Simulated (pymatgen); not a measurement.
# Telling a substance by its powder lines

The powder pattern below belongs to one of these crystals of the fluorite type: SrF₂ (a = 5.80 Å), CaF₂ (a = 5.46 Å) or BaF₂ (a = 6.20 Å). It was simulated for Mo Kα radiation (0.7107 Å). Which one?

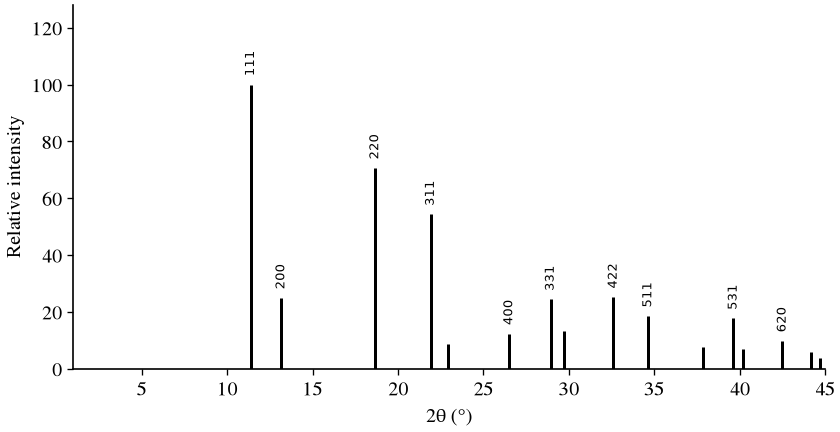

**Answer.** (311) stands at 2θ = 21.92°, so d = 0.7107 / (2 sin 10.960°) = 1.869 Å and a = d√11 = 6.20 Å. That is BaF₂.

The run (pymatgen, X-ray powder pattern, BaF2) took 2.8 s on 1 thread of Arm Neoverse N1, shared host.
